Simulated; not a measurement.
**CH11B2GaSi2: a spread of methods and bases**

How do the results and run time of CH11B2GaSi2 respond when the settings are drawn wide?

Program: an electronic-structure code, Gaussian basis. Level of theory: the settings change from run to run. These are calculated values, not measurements.

### Step 1. The molecule

The geometry comes from an earlier relaxation with PBE0-D4 in a triple-zeta def2 set; it is a stationary point, not always the lowest conformer.

17 atoms, charge 0, spin multiplicity 1.

Atoms are counted from 1 here; the program's logs count them from 0.

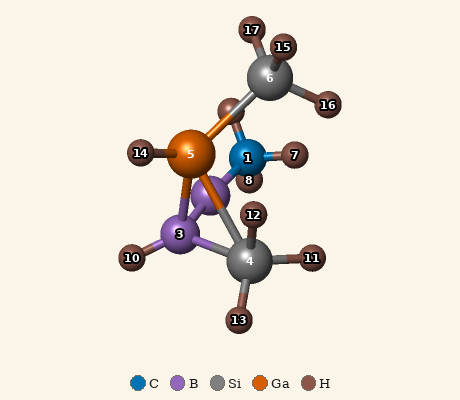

The geometry (carbon blue, boron purple, silicon grey, gallium orange, hydrogen brown); atoms are numbered from 1 in the order of the file.

### Step 2. wPBEh/def2-mTZVPP

This run has charge +1, multiplicity 2, a point charge of 2.00 e beside it, relativity set to none.

File in.yaml:

```yaml
crystal:
  periodic: [false, false, false]
  atoms:
    - {symbol: C, position_ang: [0.616543, 0.329181, 2.220978]}
    - {symbol: B, position_ang: [1.273824, 0.302367, 0.844100]}
    - {symbol: B, position_ang: [1.820050, 0.126717, -0.565516]}
    - {symbol: Si, position_ang: [0.934112, -1.550554, -1.234344]}
    - {symbol: Ga, position_ang: [-0.122745, 0.910519, -1.227597]}
    - {symbol: Si, position_ang: [-2.232597, 0.688430, -0.076007]}
    - {symbol: H, position_ang: [-0.145861, -0.457506, 2.267986]}
    - {symbol: H, position_ang: [1.346978, 0.123097, 3.008568]}
    - {symbol: H, position_ang: [0.117806, 1.277243, 2.438413]}
    - {symbol: H, position_ang: [2.713179, 0.579266, -1.210956]}
    - {symbol: H, position_ang: [0.357390, -2.482430, -0.230451]}
    - {symbol: H, position_ang: [-0.328000, -1.113328, -2.012882]}
    - {symbol: H, position_ang: [1.737733, -2.291183, -2.237823]}
    - {symbol: H, position_ang: [0.014406, 1.629268, -2.611748]}
    - {symbol: H, position_ang: [-3.413781, 0.735201, -0.981042]}
    - {symbol: H, position_ang: [-2.297276, -0.592943, 0.685700]}
    - {symbol: H, position_ang: [-2.391780, 1.786655, 0.922622]}
basis:
  gaussian: {orbitals: def2-mTZVPP, point_charges: [{charge: 2.00, position_ang: [7.296, -0.320, -0.670]}]}
total_charge: 1
magnetization: {spin_polarized: true, initial_magnetization: 1}
hamiltonian: {xc: {name: wPBEh}, pseudopotentials: {relativity: none}}
output: {forces: true}
```

Started as:

```sh
$ dft run in.yaml --threads 2 --pin off --events-out ev --progress --plain --max-ram 22528MiB --backend cpu
```

Log:

```text
Functional definition: wPBEh
  name "wPBEh"
  cite "Heyd, Scuseria & Ernzerhof, J. Chem. Phys. 118, 8207 (2003) doi:10.1063/1.1564060"
  cite "Krukau, Vydrov, Izmaylov & Scuseria, J. Chem. Phys. 125, 224106 (2006) doi:10.1063/1.2404663"
  cite "Heyd & Scuseria, J. Chem. Phys. 120, 7274 (2004) doi:10.1063/1.1668634"
  cite "Ernzerhof & Perdew, J. Chem. Phys. 109, 3313 (1998) doi:10.1063/1.476928"
  cite "Perdew, Burke & Ernzerhof, Phys. Rev. Lett. 77, 3865 (1996) doi:10.1103/PhysRevLett.77.3865"
  parent pbe
  parameter a = 0.25
  parameter omega = 0.11/bohr
  exchange = wpbe_x - a*pbe_x_sr(omega) + a*exact_x_sr(omega)
  correlation = pbe_c
1896 factors; integrals over basis functions are off by at most 1.2e-3 eV
175 factors; integrals over basis functions are off by at most 3.7e-7 eV
mean field evaluation 1: about -70657.0242 eV, gradient 5.5e1 eV
mean field evaluation 2: about -70584.3096 eV, gradient 1.0e2 eV
mean field evaluation 4: about -70673.1006 eV, gradient 1.1e1 eV
mean field evaluation 8: about -70674.0706 eV, gradient 5.3e-1 eV
mean field evaluation 16: about -70674.0734 eV, gradient 1.9e-3 eV
mean field evaluation 32: about -70674.0152 eV, gradient 2.5e0 eV
mean field -70674.07335546 eV, -2597.2242912058 hartree, gradient 1.8e-5 eV, S^2 0.758064; 3 other end points of the search recorded, 0 dependent functions left out
the calculation of the forces begins
reference -70674.07341712 eV, -2597.2242934716 hartree; 43, 42 occupied and 159, 160 virtual orbitals, 1896 factors
Total energy: -70674.07341712 eV, -2597.2242934716 hartree
Atom 0 at     0.616543     0.329181     2.220978 Å, force     0.478398    -0.219981    -0.810994 eV/Å
Atom 1 at     1.273824     0.302367     0.844100 Å, force    -1.074611     0.533614     2.086017 eV/Å
Atom 2 at     1.820050     0.126717    -0.565516 Å, force     1.234514    -0.326884    -0.532526 eV/Å
Atom 3 at     0.934112    -1.550554    -1.234344 Å, force    -0.788876    -1.158750    -0.829979 eV/Å
Atom 4 at    -0.122745     0.910519    -1.227597 Å, force    -0.677324     0.590647    -1.364071 eV/Å
Atom 5 at    -2.232597     0.688430    -0.076007 Å, force    -1.461063    -0.150773     1.569424 eV/Å
Atom 6 at    -0.145861    -0.457506     2.267986 Å, force    -0.070405    -0.080831     0.092228 eV/Å
Atom 7 at     1.346978     0.123097     3.008568 Å, force     0.017125     0.010486     0.135875 eV/Å
Atom 8 at     0.117806     1.277243     2.438413 Å, force     0.009137     0.130878     0.034725 eV/Å
Atom 9 at     2.713179     0.579266    -1.210956 Å, force    -0.089199     0.138481     0.010859 eV/Å
Atom 10 at     0.357390    -2.482430    -0.230451 Å, force     0.155522     0.239913     0.175687 eV/Å
Atom 11 at    -0.328000    -1.113328    -2.012882 Å, force     0.327551     0.126374     0.119122 eV/Å
Atom 12 at     1.737733    -2.291183    -2.237823 Å, force     0.128629     0.181070     0.071326 eV/Å
Atom 13 at     0.014406     1.629268    -2.611748 Å, force     0.237275    -0.105416     0.178413 eV/Å
Atom 14 at    -3.413781     0.735201    -0.981042 Å, force     0.467141     0.045154    -0.504691 eV/Å
Atom 15 at    -2.297276    -0.592943     0.685700 Å, force     0.344634     0.013409    -0.188971 eV/Å
Atom 16 at    -2.391780     1.786655     0.922622 Å, force     0.383692     0.034015    -0.191388 eV/Å
Dipole moment:    -0.570207    -0.039437     0.603531 e Å
```

Run time: 25 s. Hardware: 2 threads of AMD EPYC 7R13, shared host; peak memory 1.1 GiB.

Largest force 2.406 eV/Å, ⟨S²⟩ 0.758.

### Step 3. PBEsol/def2-SVP

Edit in.yaml of step 2 so:

```diff
@@ -21,6 +21,3 @@
 basis:
-  gaussian: {orbitals: def2-mTZVPP, point_charges: [{charge: 2.00, position_ang: [7.296, -0.320, -0.670]}]}
-total_charge: 1
-magnetization: {spin_polarized: true, initial_magnetization: 1}
-hamiltonian: {xc: {name: wPBEh}, pseudopotentials: {relativity: none}}
-output: {forces: true}
+  gaussian: {orbitals: def2-SVP}
+hamiltonian: {xc: {name: PBEsol}}
```

Same command.

Log:

```text
Functional definition: PBEsol
  name "PBEsol"
  cite "Perdew et al., Phys. Rev. Lett. 100, 136406 (2008) doi:10.1103/PhysRevLett.100.136406"
  cite "Perdew, Burke & Ernzerhof, Phys. Rev. Lett. 77, 3865 (1996) doi:10.1103/PhysRevLett.77.3865"
  parent pbesol
  exchange = pbesol_x
  correlation = pbesol_c
1851 factors; their error is unknown
mean field evaluation 1: about -70573.6714 eV, gradient 7.0e1 eV
mean field evaluation 2: about -70554.5708 eV, gradient 1.0e2 eV
mean field evaluation 4: about -70585.4545 eV, gradient 1.0e1 eV
mean field evaluation 8: about -70585.8290 eV, gradient 3.4e-1 eV
mean field evaluation 16: about -70585.7263 eV, gradient 1.5e-4 eV
mean field -70585.72630376 eV, -2593.9775969396 hartree, gradient 2.5e-5 eV, S^2 0.000000; 0 other end points of the search recorded, 0 dependent functions left out
reference -70585.72635369 eV, -2593.9775987743 hartree; 43, 43 occupied and 122, 122 virtual orbitals, 1851 factors
Total energy: -70585.72635369 eV, -2593.9775987743 hartree
```

Run time: 3.1 s. Hardware: 2 threads of AMD EPYC 7R13, shared host.

### Step 4. PBE-QIDH/def2-TZVP

Set apart from the defaults: atoms shaken by 0.03 Å, relativity set to none.

File in.yaml:

```yaml
crystal:
  periodic: [false, false, false]
  atoms:
    - {symbol: C, position_ang: [0.569238, 0.325439, 2.230521]}
    - {symbol: B, position_ang: [1.273753, 0.302773, 0.917387]}
    - {symbol: B, position_ang: [1.830683, 0.134234, -0.601905]}
    - {symbol: Si, position_ang: [0.953128, -1.514964, -1.300034]}
    - {symbol: Ga, position_ang: [-0.131278, 0.898606, -1.195187]}
    - {symbol: Si, position_ang: [-2.206817, 0.707224, -0.123043]}
    - {symbol: H, position_ang: [-0.155258, -0.479733, 2.335200]}
    - {symbol: H, position_ang: [1.368311, 0.122371, 3.028500]}
    - {symbol: H, position_ang: [0.181132, 1.277553, 2.421686]}
    - {symbol: H, position_ang: [2.692445, 0.558608, -1.209693]}
    - {symbol: H, position_ang: [0.387924, -2.465526, -0.189239]}
    - {symbol: H, position_ang: [-0.341272, -1.112654, -1.952564]}
    - {symbol: H, position_ang: [1.724565, -2.262707, -2.290354]}
    - {symbol: H, position_ang: [0.061443, 1.659558, -2.618106]}
    - {symbol: H, position_ang: [-3.391898, 0.706960, -0.974145]}
    - {symbol: H, position_ang: [-2.253001, -0.638986, 0.704551]}
    - {symbol: H, position_ang: [-2.438482, 1.841066, 0.948468]}
basis:
  gaussian: {orbitals: def2-TZVP}
hamiltonian: {xc: {name: PBE-QIDH}, pseudopotentials: {relativity: none}}
output: {forces: true}
```

Started as:

```sh
$ dft run in.yaml --threads 2 --pin off --events-out ev --progress --plain --max-ram 22528MiB --backend cuda --devices 0, --max-vram 18GiB
```

Log:

```text
Functional definition: PBE-QIDH
  name "PBE-QIDH"
  cite "Brémond, Sancho-García, Pérez-Jiménez & Adamo, J. Chem. Phys. 141, 031101 (2014) doi:10.1063/1.4890314"
  cite "Perdew, Burke & Ernzerhof, Phys. Rev. Lett. 77, 3865 (1996) doi:10.1103/PhysRevLett.77.3865"
  parameter a = 3^(-1/3)
  parameter c = 1/3
  exchange = (1 - a)*pbe_x + a*exact_x
  correlation = (1 - c)*pbe_c + c*(mp2_os + mp2_ss)
1891 factors; integrals over basis functions are off by at most 1.2e-3 eV
mean field evaluation 1: about -70656.9668 eV, gradient 3.9e1 eV
mean field evaluation 2: about -70657.1304 eV, gradient 3.9e1 eV
mean field evaluation 4: about -70661.2614 eV, gradient 4.2e0 eV
mean field evaluation 8: about -70661.3047 eV, gradient 3.2e-1 eV
mean field evaluation 16: about -70661.3052 eV, gradient 5.2e-4 eV
mean field -70661.30517326 eV, -2596.7550691643 hartree, gradient 9.6e-6 eV, S^2 0.000000; 0 other end points of the search recorded, 0 dependent functions left out
22 core orbitals not correlated: weight in the atoms' cores, before any rotation towards them, 1.000 or more for the frozen orbitals, at most 0.000 for the correlated occupied ones
reference -70661.30519160 eV, -2596.7550698384 hartree; 21, 21 occupied and 238, 238 virtual orbitals, 1891 factors
second order -26.89649079 eV of doubles, -0.00000000 eV of singles
the calculation of the forces begins
Total energy: -70670.27068853 eV, -2597.0845457736 hartree
Atom 0 at     0.569238     0.325439     2.230521 Å, force     2.006682    -1.557730     1.718990 eV/Å
Atom 1 at     1.273753     0.302773     0.917387 Å, force     1.051938    -0.523416    -3.468409 eV/Å
Atom 2 at     1.830683     0.134234    -0.601905 Å, force    -1.809723    -0.213772     3.007013 eV/Å
Atom 3 at     0.953128    -1.514964    -1.300034 Å, force    -0.353931    -1.012760     1.708322 eV/Å
Atom 4 at    -0.131278     0.898606    -1.195187 Å, force     0.792738     0.618060    -1.010787 eV/Å
Atom 5 at    -2.206817     0.707224    -0.123043 Å, force    -0.561191    -0.375607     2.282478 eV/Å
Atom 6 at    -0.155258    -0.479733     2.335200 Å, force    -0.207021     0.184290    -0.106552 eV/Å
Atom 7 at     1.368311     0.122371     3.028500 Å, force    -1.078522     0.265094    -0.986259 eV/Å
Atom 8 at     0.181132     1.277553     2.421686 Å, force    -1.005050     1.323293     0.432761 eV/Å
Atom 9 at     2.692445     0.558608    -1.209693 Å, force     1.066964     0.694251    -0.678996 eV/Å
Atom 10 at     0.387924    -2.465526    -0.189239 Å, force     0.490129     0.688945    -0.987681 eV/Å
Atom 11 at    -0.341272    -1.112654    -1.952564 Å, force    -0.358540     0.154102    -0.372640 eV/Å
Atom 12 at     1.724565    -2.262707    -2.290354 Å, force     0.088002    -0.106213    -0.238739 eV/Å
Atom 13 at     0.061443     1.659558    -2.618106 Å, force    -0.182132    -0.398772     0.692636 eV/Å
Atom 14 at    -3.391898     0.706960    -0.974145 Å, force    -0.279118     0.016691    -0.312892 eV/Å
Atom 15 at    -2.253001    -0.638986     0.704551 Å, force     0.048374     1.174887    -0.733362 eV/Å
Atom 16 at    -2.438482     1.841066     0.948468 Å, force     0.290402    -0.931345    -0.945882 eV/Å
Dipole moment:     0.057350    -0.003298     0.481588 e Å
```

It took 4.4 s on 1 × H100 (card shared with other runs) with 2 threads of AMD EPYC 7R13, shared host; peak host memory 1.7 GiB.

Largest force 3.662 eV/Å, dipole 2.33 D.

### Step 5. B3LYP/aug-pcseg-2

This run has unrestricted orbitals, high accuracy, the search for lower states set to light.

File in.yaml:

```yaml
crystal:
  periodic: [false, false, false]
  atoms:
    - {symbol: C, position_ang: [0.616543, 0.329181, 2.220978]}
    - {symbol: B, position_ang: [1.273824, 0.302367, 0.844100]}
    - {symbol: B, position_ang: [1.820050, 0.126717, -0.565516]}
    - {symbol: Si, position_ang: [0.934112, -1.550554, -1.234344]}
    - {symbol: Ga, position_ang: [-0.122745, 0.910519, -1.227597]}
    - {symbol: Si, position_ang: [-2.232597, 0.688430, -0.076007]}
    - {symbol: H, position_ang: [-0.145861, -0.457506, 2.267986]}
    - {symbol: H, position_ang: [1.346978, 0.123097, 3.008568]}
    - {symbol: H, position_ang: [0.117806, 1.277243, 2.438413]}
    - {symbol: H, position_ang: [2.713179, 0.579266, -1.210956]}
    - {symbol: H, position_ang: [0.357390, -2.482430, -0.230451]}
    - {symbol: H, position_ang: [-0.328000, -1.113328, -2.012882]}
    - {symbol: H, position_ang: [1.737733, -2.291183, -2.237823]}
    - {symbol: H, position_ang: [0.014406, 1.629268, -2.611748]}
    - {symbol: H, position_ang: [-3.413781, 0.735201, -0.981042]}
    - {symbol: H, position_ang: [-2.297276, -0.592943, 0.685700]}
    - {symbol: H, position_ang: [-2.391780, 1.786655, 0.922622]}
basis:
  gaussian: {orbitals: aug-pcseg-2}
magnetization: {spin_polarized: true, initial_magnetization: 0}
hamiltonian: {xc: {name: B3LYP}}
accuracy: high
scf: {lower_state_search: light}
output: {forces: true}
```

Launched as before.

Log:

```text
Functional definition: B3LYP
  name "B3LYP"
  cite "Stephens, Devlin, Chabalowski & Frisch, J. Phys. Chem. 98, 11623 (1994) doi:10.1021/j100096a001"
  cite "Becke, Phys. Rev. A 38, 3098 (1988) doi:10.1103/PhysRevA.38.3098"
  cite "Lee, Yang & Parr, Phys. Rev. B 37, 785 (1988) doi:10.1103/PhysRevB.37.785"
  cite "Vosko, Wilk & Nusair, Can. J. Phys. 58, 1200 (1980) doi:10.1139/p80-159"
  parameter a0 = 0.2
  parameter ax = 0.72
  parameter ac = 0.81
  exchange = (1 - a0 - ax)*slater_x + ax*b88_x + a0*exact_x
  correlation = (1 - ac)*vwn_rpa_c + ac*lyp_c
8010 factors; integrals over basis functions are off by at most 4.6e-9 eV
mean field evaluation 1: about -70693.8905 eV, gradient 5.1e1 eV
mean field evaluation 2: about -70684.4832 eV, gradient 6.0e1 eV
mean field evaluation 4: about -70706.7614 eV, gradient 4.9e0 eV
mean field evaluation 8: about -70707.0623 eV, gradient 1.6e-1 eV
mean field evaluation 16: about -70707.0624 eV, gradient 3.9e-5 eV
mean field -70707.06243904 eV, -2598.4366176665 hartree, gradient 2.9e-8 eV, S^2 0.000000; 0 other end points of the search recorded, 0 dependent functions left out
the calculation of the forces begins
reference -70707.06250950 eV, -2598.4366202560 hartree; 43, 43 occupied and 507, 507 virtual orbitals, 8010 factors
Total energy: -70707.06250950 eV, -2598.4366202560 hartree
Atom 0 at     0.616543     0.329181     2.220978 Å, force    -0.003870    -0.009587     0.048801 eV/Å
Atom 1 at     1.273824     0.302367     0.844100 Å, force     0.178330     0.043066    -0.154040 eV/Å
Atom 2 at     1.820050     0.126717    -0.565516 Å, force     0.084568     0.027045     0.165063 eV/Å
Atom 3 at     0.934112    -1.550554    -1.234344 Å, force    -0.005149    -0.294350    -0.169715 eV/Å
Atom 4 at    -0.122745     0.910519    -1.227597 Å, force    -0.088331     0.243850    -0.081618 eV/Å
Atom 5 at    -2.232597     0.688430    -0.076007 Å, force    -0.259716     0.021037     0.063900 eV/Å
Atom 6 at    -0.145861    -0.457506     2.267986 Å, force     0.042569     0.047815     0.036525 eV/Å
Atom 7 at     1.346978     0.123097     3.008568 Å, force    -0.047697     0.016209    -0.019988 eV/Å
Atom 8 at     0.117806     1.277243     2.438413 Å, force     0.032464    -0.054588     0.018437 eV/Å
Atom 9 at     2.713179     0.579266    -1.210956 Å, force    -0.091327    -0.050888     0.095582 eV/Å
Atom 10 at     0.357390    -2.482430    -0.230451 Å, force     0.051246     0.040711    -0.066986 eV/Å
Atom 11 at    -0.328000    -1.113328    -2.012882 Å, force     0.112083    -0.074357     0.045390 eV/Å
Atom 12 at     1.737733    -2.291183    -2.237823 Å, force    -0.044319     0.022065     0.059447 eV/Å
Atom 13 at     0.014406     1.629268    -2.611748 Å, force    -0.003876     0.002489     0.004760 eV/Å
Atom 14 at    -3.413781     0.735201    -0.981042 Å, force     0.052677    -0.002220     0.056007 eV/Å
Atom 15 at    -2.297276    -0.592943     0.685700 Å, force    -0.007257     0.080948    -0.044255 eV/Å
Atom 16 at    -2.391780     1.786655     0.922622 Å, force    -0.002397    -0.059244    -0.057311 eV/Å
Dipole moment:     0.040213    -0.015029     0.424835 e Å
```

Run time: 21 s. Hardware: 1 × H100 (card shared with other runs) with 2 threads of AMD EPYC 7R13, shared host; peak host memory 2.1 GiB.

Largest force 0.340 eV/Å, dipole 2.05 D, ⟨S²⟩ 0.000.

### Step 6. B97M-V/def2-TZVPD

Options: multiplicity 3, restricted open-shell orbitals, the search for lower states set to off.

Edit in.yaml of step 5 so:

```diff
@@ -21,7 +21,5 @@
 basis:
-  gaussian: {orbitals: aug-pcseg-2}
-magnetization: {spin_polarized: true, initial_magnetization: 0}
-hamiltonian: {xc: {name: B3LYP}}
-accuracy: high
-scf: {lower_state_search: light}
-output: {forces: true}
+  gaussian: {orbitals: def2-TZVPD}
+magnetization: {spin_polarized: false, initial_magnetization: 2}
+hamiltonian: {xc: {name: B97M-V}}
+scf: {lower_state_search: off}
```

Same command.

Log:

```text
Functional definition: B97M-V
  name "B97M-V"
  cite "Mardirossian & Head-Gordon, J. Chem. Phys. 142, 074111 (2015) doi:10.1063/1.4907719"
  cite "Becke, J. Chem. Phys. 107, 8554 (1997) doi:10.1063/1.475007"
  cite "Vydrov & Van Voorhis, J. Chem. Phys. 133, 244103 (2010) doi:10.1063/1.3521275"
  # Of w^i u^j: cxij and so on, Table III.
  parameter cx00 = 1.000
  parameter cx01 = 1.308
  parameter cx02 = 1.901
  parameter cx10 = 0.416
  parameter cx11 = 3.070
  parameter css00 = 1.000
  parameter css02 = -1.855
  parameter css10 = -5.668
  parameter css32 = -20.497
  parameter css42 = -20.364
  parameter cos00 = 1.000
  parameter cos01 = 1.573
  parameter cos03 = -6.298
  parameter cos10 = 2.535
  parameter cos32 = -6.427
  parameter b = 6.0
  parameter c = 0.01
  gx(w, u) = cx00 + cx01*u + cx02*u^2 + (cx10 + cx11*u)*w
  gss(w, u) = css00 + css02*u^2 + css10*w + (css32*w^3 + css42*w^4)*u^2
  gos(w, u) = cos00 + cos01*u + cos03*u^3 + cos10*w + cos32*w^3*u^2
  exchange = spin_sum(e_x_unif_s*gx(b97_w, b97_u_x))
  correlation = spin_sum(e_c_pw_mod_same_spin*gss(b97_w, b97_u_same))
      + integral(e_c_pw_mod_opposite_spin*gos(b97_w_opposite, b97_u_opposite)) + vv10(b, c)
these checks for a lower state are left out or cut short: stability, starts, cluster_reference, orbital_swaps, neighbouring_geometries, increment
1991 factors; their error is unknown
mean field evaluation 1: about -70668.1772 eV, gradient 7.4e1 eV
mean field evaluation 2: about -70481.4438 eV, gradient 2.0e2 eV
mean field evaluation 4: about -70676.8454 eV, gradient 4.2e1 eV
mean field evaluation 8: about -70686.0078 eV, gradient 4.5e0 eV
mean field evaluation 16: about -70686.1211 eV, gradient 1.2e0 eV
mean field evaluation 32: about -70686.0924 eV, gradient 3.4e-6 eV
mean field -70686.09236396 eV, -2597.6659816213 hartree, gradient 1.4e-6 eV, S^2 2.000000; 0 other end points of the search recorded, 0 dependent functions left out
reference -70686.09249644 eV, -2597.6659864900 hartree; 44, 42 occupied and 306, 308 virtual orbitals, 1991 factors
Total energy: -70686.09249644 eV, -2597.6659864900 hartree
Checks for a lower state left out: stability, starts, cluster_reference, orbital_swaps, neighbouring_geometries, increment
```

It took 10 s on 1 × H100 (card shared with other runs) with 2 threads of AMD EPYC 7R13, shared host; peak host memory 1.3 GiB.

### Step 7. rPW86-PBE/aug-pcseg-2

This run has charge +1, multiplicity 2, atoms shaken by 0.15 Å, high accuracy.

File in.yaml:

```yaml
crystal:
  periodic: [false, false, false]
  atoms:
    - {symbol: C, position_ang: [0.683765, 0.451193, 1.870697]}
    - {symbol: B, position_ang: [1.284018, 0.378053, 0.667985]}
    - {symbol: B, position_ang: [1.941925, 0.051863, -0.517740]}
    - {symbol: Si, position_ang: [1.020919, -1.837000, -1.535648]}
    - {symbol: Ga, position_ang: [0.141979, 0.927699, -1.097332]}
    - {symbol: Si, position_ang: [-2.203330, 0.807679, 0.052940]}
    - {symbol: H, position_ang: [-0.313964, -0.810440, 2.512554]}
    - {symbol: H, position_ang: [1.430217, -0.129259, 2.806377]}
    - {symbol: H, position_ang: [0.322025, 1.155891, 2.578781]}
    - {symbol: H, position_ang: [2.689037, 0.319613, -1.331915]}
    - {symbol: H, position_ang: [0.492446, -2.730078, -0.047929]}
    - {symbol: H, position_ang: [-0.210761, -1.002980, -2.068659]}
    - {symbol: H, position_ang: [1.742678, -2.241429, -2.452308]}
    - {symbol: H, position_ang: [0.206141, 1.750750, -2.648759]}
    - {symbol: H, position_ang: [-3.570418, 0.995089, -1.012444]}
    - {symbol: H, position_ang: [-2.429373, -0.744915, 1.003301]}
    - {symbol: H, position_ang: [-2.264745, 1.523773, 1.004254]}
basis:
  gaussian: {orbitals: aug-pcseg-2}
total_charge: 1
magnetization: {spin_polarized: true, initial_magnetization: 1}
hamiltonian: {xc: {name: rPW86-PBE}}
accuracy: high
```

Same command.

Log:

```text
Functional definition: rPW86-PBE
  name "rPW86-PBE"
  cite "Murray, Lee & Langreth, J. Chem. Theory Comput. 5, 2754 (2009) doi:10.1021/ct900365q"
  cite "Perdew, Burke & Ernzerhof, Phys. Rev. Lett. 77, 3865 (1996) doi:10.1103/PhysRevLett.77.3865"
  parent pbe
  exchange = rpw86_x
  correlation = pbe_c
8064 factors; integrals over basis functions are off by at most 4.3e-9 eV
mean field evaluation 1: about -70685.5143 eV, gradient 8.9e1 eV
mean field evaluation 2: about -70337.0909 eV, gradient 1.7e2 eV
mean field evaluation 4: about -70724.4804 eV, gradient 3.0e1 eV
mean field evaluation 8: about -70732.3368 eV, gradient 2.2e0 eV
mean field evaluation 16: about -70732.3738 eV, gradient 1.2e-2 eV
mean field evaluation 32: about -70732.3738 eV, gradient 6.0e-6 eV
mean field evaluation 64: about -70732.0972 eV, gradient 1.3e0 eV
mean field -70732.37378482 eV, -2599.3667924673 hartree, gradient 8.8e-8 eV, S^2 0.754103; 7 other end points of the search recorded, 0 dependent functions left out
reference -70732.37381366 eV, -2599.3667935270 hartree; 43, 42 occupied and 507, 508 virtual orbitals, 8064 factors
Total energy: -70732.37381366 eV, -2599.3667935270 hartree
```

It took 29 s on 1 × H100 (card shared with other runs) with 2 threads of AMD EPYC 7R13, shared host; peak host memory 2.6 GiB.

⟨S²⟩ 0.754.

[end of part 1 of 2]
